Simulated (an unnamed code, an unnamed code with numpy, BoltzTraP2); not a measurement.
# What limits the mobility in RbH

Estimate the carrier mobilities of RbH from masses, dielectric constants, phonons and deformation potentials. The cell was relaxed beforehand at this level; its volume lies 11.9 % under that of the starting entry.

Program: the unnamed code. Level of theory: DFT LDA, scalar-relativistic, plane waves, PAW. Results are calculated unless marked as measured.

The database entry behind the starting cell differs from later determinations by our own check (0.1 to 0.3 % short, probably kX units), so it need not match the best structure at ambient conditions.

### Step 1. Set-up

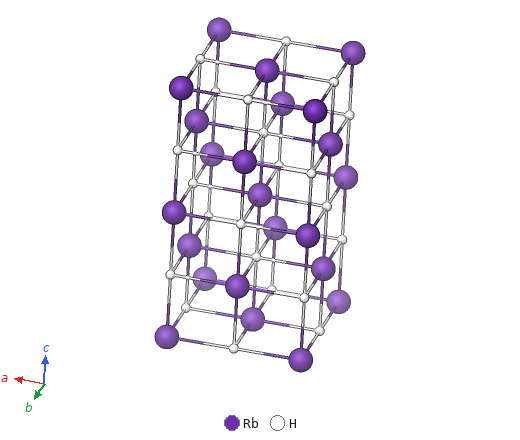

The cell as given, from a free direction (rubidium purple, hydrogen white). 1×1×2 cells are drawn. This picture shows the conventional cell, with its axes. Some periodic images of atoms are drawn too.

Structure file:

```cif
data_structure
_symmetry_space_group_name_H-M 'P 1'
_symmetry_Int_Tables_number 1
_cell_length_a 4.0944
_cell_length_b 4.0944
_cell_length_c 4.0944
_cell_angle_alpha 60.000
_cell_angle_beta 60.000
_cell_angle_gamma 60.000
_cell_volume 48.54
loop_
_atom_site_label
_atom_site_type_symbol
_atom_site_fract_x
_atom_site_fract_y
_atom_site_fract_z
_atom_site_occupancy
Rb1 Rb 0.00000 0.00000 0.00000 1
H2 H 0.50000 0.50000 0.50000 1
```

### Step 2. Tight relaxation

The runs that follow take small differences, which need a base closer to rest than an ordinary relaxation gives.

Input file input.yaml:

```yaml
crystal:
  lattice:
    - [0.0, 2.8951978169, 2.8951978169]
    - [2.8951978169, 0.0, 2.8951978169]
    - [2.8951978169, 2.8951978169, 0.0]
  atoms:
    - { symbol: Rb, position: [0.0, 0.0, 0.0] }
    - { symbol: H, position: [0.5, 0.5, 0.5] }
kpoints:
  mp_grid: { grid: [8, 8, 8] }
hamiltonian:
  xc: lda
scf:
  occupations: { method: fixed }
output:
  forces: true
  stress: true
  eigenvalues: true
relax:
  adjacent_minimum: "off"
  f_tol: 0.001
  max_steps: 60
  cell: { stress_tol: 0.01 }
```

Started as:

```console
$ dft run input.yaml --threads 2 --pin off --max-ram 5120MiB --backend cpu --events-out ev --progress --plain --runs-dir out
```

Numbers of over 12 decimals in the logs are rounded to 6 here.

Output:

```text
Engine: dft, aarch64-unknown-linux-gnu
Pseudopotentials: kind: paw
Pseudopotential: Rb, paw, valence charge 9, recommended cutoff 420 eV (normal), Rb.paw
Pseudopotential: H, paw, valence charge 1, recommended cutoff 420 eV (normal), H.paw
Functional definition: SPW92
  exchange = slater_x
  correlation = pw_c
Crystal: 2 atoms, lattice volume = 48.536 Å³
Basis set: ecut = 420 eV, 941 PW (Γ)
[...]
--- Relaxed structure (3 steps of the walk, 3 accepted, 1 SCFs on fresh bases) ---
  F+E_penalty+E_count = -3186.78504342 eV   max|allowed force component| = 1.150e-30 eV/Å   (the final SCF, on the basis selected at the relaxed cell)
  cell:  # Å, volume = 48.4354 Å³
    - [0, 2.893195, 2.893195]
    - [2.893195, 0, 2.893195]
    - [2.893195, 2.893195, 0]
  atoms:
    - { symbol: Rb, position: [0, 0, 0] }
    - { symbol: H, position: [0.500000, 0.500000, 0.500000] }
[key lines of the parts left out:]
SCF converged after 5 iterations
Free energy (F): -3186.785043 eV
Fermi energy:    2.887742 eV
P = ⅓ Tr σ = -0.0004 GPa (-0.004 kbar)
```

It took 1.8 s on 2 threads of Arm Neoverse V2, shared host; peak memory 0.27 GiB.

Little changed from the start: no atom moved by 0.005 Å and no cell edge by 0.1 %.

Numbers from this step:

| Quantity | Value |
| --- | --- |
| free energy | -3186.7850 eV |
| pressure | -3.53e-4 GPa |
| energy per atom | -1593.3925 eV |
| volume per atom | 24.22 Å³ |
| VBM k | 0, 0, -0.5 |
| CBM k | 0, 0, -0.5 |
| gap on the ground-state mesh | 2.426 eV |
| direct gap on the ground-state mesh | 2.426 eV |

### Step 3. Curvature at the band edges

The curvature is taken from levels at small steps around each extremum, in 13 directions and at two step lengths.

Input file input.yaml:

```yaml
crystal:
  lattice:
    - [0.0, 2.8931945461, 2.8931945461]
    - [2.8931945461, 0.0, 2.8931945461]
    - [2.8931945461, 2.8931945461, 0.0]
  atoms:
    - { symbol: Rb, position: [0.0, 0.0, 0.0] }
    - { symbol: H, position: [0.5, 0.5, 0.5] }
kpoints:
  mp_grid: { grid: [8, 8, 8] }
hamiltonian:
  xc: lda
scf:
  occupations: { method: gaussian, width: 0.01 }
  n_extra_bands: 8
output:
  eigenvalues: true
  eigenstates:
    kpoints:
      - [0.0, 0.0, -0.5]
      - [0.0, 0.00368373, -0.49631627]
      - [0.00368373, 0.0, -0.49631627]
      - [0.00368373, 0.00368373, -0.5]
      - [0.00260479, 0.00260479, -0.494790419]
      - [-0.00260479, 0.00260479, -0.5]
      - [0.00260479, 0.005209581, -0.49739521]
      - [-0.00260479, 0.0, -0.49739521]
      [... 98 more points cut here ...]
checkpoint:
  read: start.run
  write: ck
  compress: false
  write_wavefunctions: false
  write_every: 100000
```

Output:

```text
[...]
Crystal: 2 atoms, lattice volume = 48.435 Å³
Basis set: ecut = 420 eV, 941 PW (Γ)
Bands: 13, of which v1, the nominal top of the filled ones, is band 5 counted from 1 (4 counted from 0)
Symmetry: 48 space group operations
[...]
k-points: 29 of 512
[...]
--- Band table (eV; the first three rows and the last of 29) ---
  k-point 0: bands = [... 1 lower, -7.0523, -7.0523, -7.0523, 0.5717, 9.5356, 9.5356, 9.5356, 10.0056, ... 4 higher]
  k-point 1: bands = [... 1 lower, -7.1771, -7.0645, -7.0645, 0.8501, 8.7589, 9.6505, 9.6505, 9.8087, ... 4 higher]
  k-point 2: bands = [... 1 lower, -7.4568, -7.0938, -7.0938, 1.5593, 7.2478, 9.5124, 9.5124, 9.9164, ... 4 higher]
  k-point 28: bands = [... 1 lower, -7.5029, -7.5029, -7.3299, 2.2622, 7.5773, 7.5773, 8.9975, 13.2040, ... 4 higher]
[key lines of the parts left out:]
SCF converged after 2 iterations
Free energy (F): -3186.785043 eV
Fermi energy:    4.100618 eV
```

Wall time 1.4 s (2 threads); peak memory 0.26 GiB; 2.6 s of CPU time.

Numbers from this step:

```
gap                             : 2.426 eV
least direct gap at the extrema : 2.426 eV
```

Principal masses from central differences at 0.008 and 0.03 1/Å; none where several bands meet, where no mass tensor could be fitted or where the gap at the point is too small for a parabola. Band extrema:

| band | point | k1 | k2 | k3 | valleys in the zone | degeneracy | E - E_VBM (eV) | direct gap there (eV) | m1 (m_e) | m2 (m_e) | m3 (m_e) | DOS mass of one valley (m_e) | conductivity mass (m_e) | non-parabolicity (1/eV) |
| --- | --- | --- | --- | --- | --- | --- | --- | --- | --- | --- | --- | --- | --- | --- |
| conduction | L | 0 | 0 | -0.5 | 4 | 1 | 2.426 | 2.426 | 0.286 | 0.573 | 0.573 | 0.455 | 0.429 | - |
| valence | L | 0 | 0 | -0.5 | 4 | 1 | 0 | 2.426 | 0.353 | 1.36 | 1.36 | 0.867 | 0.697 | - |

The refined gap is 2.426 eV, within a few meV of the value on the ground-state mesh.

### Step 4. Deformation potentials

Levels of different cells share no zero. Differences between bands need none; single edges are taken against the potential at the nuclei and a deep semicore band.

This step: DFT LDA, scalar-relativistic, plane waves, PAW (unnamed code with numpy post-processing).

This step gave:

```yaml
bulk_modulus: 14.8 GPa
conduction_volume_potential: 0.914 eV, from the deepest semicore band
valence_volume_potential: -0.226 eV, from the deepest semicore band
c11: 35.2 GPa
c12: 4.5 GPa
c44: 7.6 GPa
u_of_the_l_valleys: -2.132 eV, Herring-Vogt Xi_u of that conduction valley
volume_deformation_potential_of_the_gap: 1.14 eV, dE_gap/dlnV
pressure_coefficient_of_the_gap: -77.3 meV/GPa
```

Central differences at +-0.005; hydro per unit volume strain; trig: xy = yz = xz; mean over a degenerate set; potential at the nuclei: smooth potential under a Gaussian of 0.2 Å, mean over atoms; neither reference gives absolute potentials. Deformation, by row:

| strain | band | point | kx (Å⁻¹) | ky (Å⁻¹) | kz (Å⁻¹) | dE/d(strain), from the electrostatic potential at the nuclei (eV) | the same from the deepest semicore band (eV) | lowest branch less the mean (eV) | highest branch less the mean (eV) |
| --- | --- | --- | --- | --- | --- | --- | --- | --- | --- |
| hydro | conduction | L | -0.543 | 0.543 | -0.543 | 1.071 | 0.914 | - | - |
| hydro | valence | L | -0.543 | 0.543 | -0.543 | -0.069 | -0.226 | - | - |
| zz | conduction | L | -0.543 | 0.543 | -0.543 | 1.069 | 0.915 | - | - |
| zz | valence | L | -0.543 | 0.543 | -0.543 | -0.064 | -0.217 | - | - |
| trig | conduction | L | -0.543 | 0.543 | -0.543 | 1.42 | 1.422 | - | - |
| trig | conduction | L | -0.543 | -0.543 | -0.543 | -4.264 | -4.263 | - | - |
| trig | valence | L | -0.543 | 0.543 | -0.543 | 1.577 | 1.579 | - | - |
| trig | valence | L | -0.543 | -0.543 | -0.543 | -4.726 | -4.724 | - | - |

One per cent more volume, by uniform scaling, moves the gap of 2.43 eV by +11 meV.

### Step 5. Zone-centre phonons and dielectric response

The response to fields and displacements at Γ gives ε∞, the Born charges and the optical modes.

This step: DFT LDA, scalar-relativistic, plane waves, PAW (unnamed code).

input.yaml, the sections that differ from step 3:

```yaml
scf:
  occupations: { method: fixed }
output:
  eigenvalues: true
phonons:
  method: dfpt
  dielectric: true
  rigid_motions: translations
# crystal, kpoints, hamiltonian: as in step 3
# checkpoint: removed
```

Output:

```text
[...]
Crystal: 2 atoms, lattice volume = 48.435 Å³
Basis set: ecut = 420 eV, 941 PW (Γ), exchange–correlation on 60×60×60 points (8 copies of the dense FFT grid, shifted against one another)
Bands: 9, of which v1, the nominal top of the filled ones, is band 5 counted from 1 (4 counted from 0)
[... 1 set-up line as in the run before ...]
k-points: 59 of 512 (irreducible under 8 space group operations, time reversal used)
[...]
optical modes at Γ + LO–TO along q̂ = [1.0000, 0.0000, 0.0000]:
      ω (cm⁻¹)  modes    IR ((D/Å)²/amu)
[...]
optical modes at Γ + LO–TO along q̂ = [0.0000, 1.0000, 0.0000]:
      ω (cm⁻¹)  modes    IR ((D/Å)²/amu)
        481.99      2            49.2804
        760.34      1            24.6402
  optical modes at Γ + LO–TO along q̂ = [0.0000, 0.0000, 1.0000]:
      ω (cm⁻¹)  modes    IR ((D/Å)²/amu)
        481.99      2            49.2804
        760.34      1            24.6402
[key lines of the parts left out:]
SCF converged after 7 iterations
Free energy (F): -3186.785043 eV
Fermi energy:    2.887741 eV
```

Wall time 9.7 s (2 threads); peak memory 0.36 GiB; 18 s of CPU time.

This step gave:

```yaml
gamma_frequencies: 0, 0, 0, 482.0, 482.0, 482.0 cm⁻¹ (negative: imaginary), no LO-TO term
point_group: m-3m
```

ε∞:

```
3.14 0.00 0.00
0.00 3.14 0.00
0.00 0.00 3.14
```

ε₀ (ions relaxed, fixed cell):

```
7.81 0.00 0.00
0.00 7.81 0.00
0.00 0.00 7.81
```

Born charge (rows field, columns displacement) (e), principal values of the symmetric part by kind of site:

| atom | atoms with these values | low | middle | high | mean |
| --- | --- | --- | --- | --- | --- |
| Rb1 | 1 | 1.03 | 1.03 | 1.03 | 1.03 |
| H2 | 1 | -1.03 | -1.03 | -1.03 | -1.03 |

In full for Rb1:

```
1.03 0.00 0.00
0.00 1.03 0.00
0.00 0.00 1.03
```

Transverse modes. Lines of the infrared spectrum (strongest = 100):

| position (cm⁻¹) | label | IR intensity ((D/A)^2/amu), degenerate modes summed, relative |
| --- | --- | --- |
| 482 | T1u | 100 |

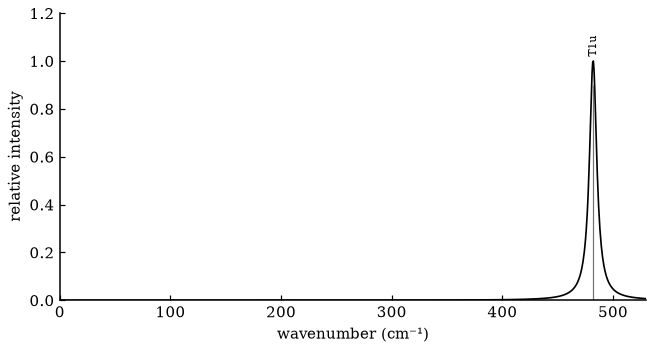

The infrared spectrum, broadened with Lorentzians of width 8 cm⁻¹; bars mark the lines.

No LO-TO term; unit eigenvectors of the mass-weighted matrix. The modes at Γ (shares of kinetic energy by element, %):

| mode | frequency (cm⁻¹) | symmetry | Rb % | H % |
| --- | --- | --- | --- | --- |
| 1 | 0.0 | T1u | 99 | 1 |
| 2 | 0.0 | T1u | 99 | 1 |
| 3 | 0.0 | T1u | 99 | 1 |
| 4 | 482.0 | T1u | 1 | 99 |
| 5 | 482.0 | T1u | 1 | 99 |
| 6 | 482.0 | T1u | 1 | 99 |

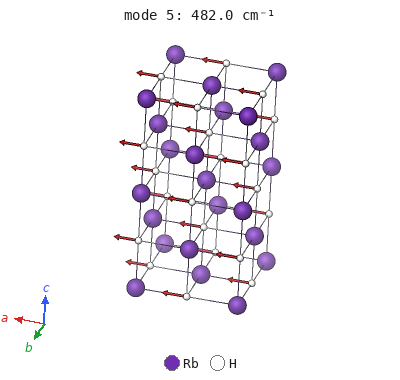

Displacement patterns of mode 5 at Γ; arrows are exaggerated. 1×1×2 conventional cells are drawn. Some periodic images of atoms are drawn too.

The ions raise the dielectric constant from 3.14 to 7.81, as means over the axes. At Γ itself the modes leave out the LO-TO term; with it the longitudinal polar modes lie above their transverse partners.

### Step 6. Polaron and mobility models

The masses and dielectric data now enter closed formulas: Feynman's polaron for polar coupling.

This step: DFT LDA, scalar-relativistic, plane waves, PAW (unnamed code with numpy post-processing).

Numbers from this step:

```
electron hydrogenic level          : 95.8 meV, effective-mass donor or acceptor, conductivity mass and static constant
electron bohr radius               : 9.62 Å
Fröhlich estimate of the gap shift : -347 meV, zero-point, weak-coupling estimate
```

Isotropic Froehlich model, one effective LO mode; binding, v, w, mass and radius near 0 K, while the mobility takes v and w at 300 K. Polarons, by row:

| carrier | Froehlich alpha | alpha hw (meV) | Feynman binding energy (meV) | v | w | model mass v²/w² (band masses) | radius (Å) | Hellwarth mobility at 300 K (cm²/Vs) |
| --- | --- | --- | --- | --- | --- | --- | --- | --- |
| electron | 1.54 | 146 | 149 | 3.13 | 2.74 | 1.31 | 19.1 | 86.3 |
| hole | 2.13 | 201 | 208 | 3.22 | 2.65 | 1.48 | 11.6 | 33.3 |

Polar modes alone. Table of electron mobility, Hellwarth polaron by temperature:

| temperature (K) | electron mobility, Hellwarth polaron (cm²/Vs) |
| --- | --- |
| 100 | 49100 |
| 150 | 1850 |
| 200 | 385 |
| 300 | 86.3 |
| 400 | 42.5 |
| 500 | 28.2 |
| 700 | 17.8 |

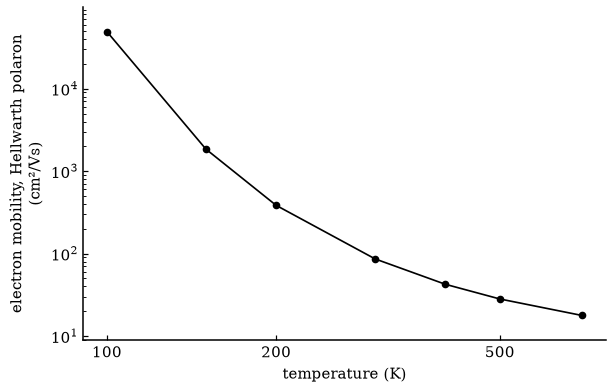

Electron mobility, Hellwarth polaron, plotted against temperature.

Polar modes alone. The hole mobility, Hellwarth polaron by temperature:

| temperature (K) | hole mobility, Hellwarth polaron (cm²/Vs) |
| --- | --- |
| 100 | 19100 |
| 150 | 718 |
| 200 | 149 |
| 300 | 33.3 |
| 400 | 16.4 |
| 500 | 10.9 |
| 700 | 6.96 |

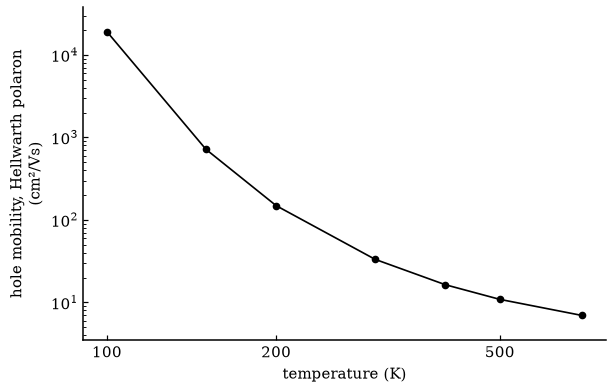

Hole mobility, Hellwarth polaron, plotted against temperature.

Formulas: α = (e²/4πε₀ħ)(1/ε∞ − 1/ε₀)√(m/2ħω) with the density-of-states mass of one valley; Feynman's variational v and w at temperature (Ōsaka), with Hellwarth's mobility on the conductivity mass; acoustic rate ∝ D² kT g(E)/C; Brooks–Herring impurities; elastic rates added at each energy, and the polar term solved with its in-scattering on Rode's ladder of energies E ± ħω; hydrogenic level 13.6 eV · m/ε₀² on the conductivity mass.

The models took:

| Item | Value |
| --- | --- |
| masses from | DFT LDA, scalar-relativistic, plane waves, PAW  |
| coupling from | DFT LDA, scalar-relativistic, plane waves, PAW  |
| ε∞ | 3.138  |
| ε static | 7.808  |
| LO energy | 94.27 meV, effective (Hellwarth-Biaggio B) |
| longitudinal modulus | 29 GPa |
| potential reference | deepest semicore band  |
| electron DOS mass | 0.455 m_e, one valley and band |
| electron conductivity mass | 0.429 m_e |
| electron valleys or bands | 4  |
| hole DOS mass | 0.867 m_e, one valley and band |
| hole conductivity mass | 0.697 m_e |
| hole valleys or bands | 4  |

### Step 7. Summary of results

```yaml
electron_polaron: α = 1.54, binding 149 meV, Hellwarth mobility (polar modes) 86.3 cm²/Vs at 300 K
hole_polaron: α = 2.13, binding 208 meV, Hellwarth mobility (polar modes) 33.3 cm²/Vs at 300 K
electron_hydrogenic_level: 95.8 meV, effective-mass donor or acceptor, conductivity mass and static constant
electron_bohr_radius: 9.62 Å
froehlich_estimate_of_the_gap_shift: -347 meV, zero-point, weak-coupling estimate
```

Both carriers couple with intermediate strength, and form large polarons of raised mass. No relaxation-time mobility is given for the electron: the model takes no shear part into its acoustic potential for this edge. No relaxation-time mobility is given for the hole: the acoustic potential that the model takes is near zero in the volume part and holds no shear part. The continuum model cannot tell whether a carrier traps itself on a few atoms, as holes do in many halides and oxides. These are closed-form models on parabolic, isotropic bands, good for trends. They leave out intervalley, optical deformation and piezoelectric scattering, so where polar coupling is weak the mobilities can be several times too high, for holes up to ten times. Semilocal functionals usually give gaps that are too small, and light masses that are too light along with them. Spin–orbit coupling is left out, which can shift and split bands of the heavier elements.

[Launcher and loader lines and one remark on files are left out of these logs.]

[Logs are printed without paths, hosts, clocks, repeated set-up lines and the standing remarks that a program may print on its own settings, such as how far it seeks lower states.]

[Hosts, paths, dates, database ids (printed as entryN), source tags and the programs' standing remarks are cut or masked in the printed files.]
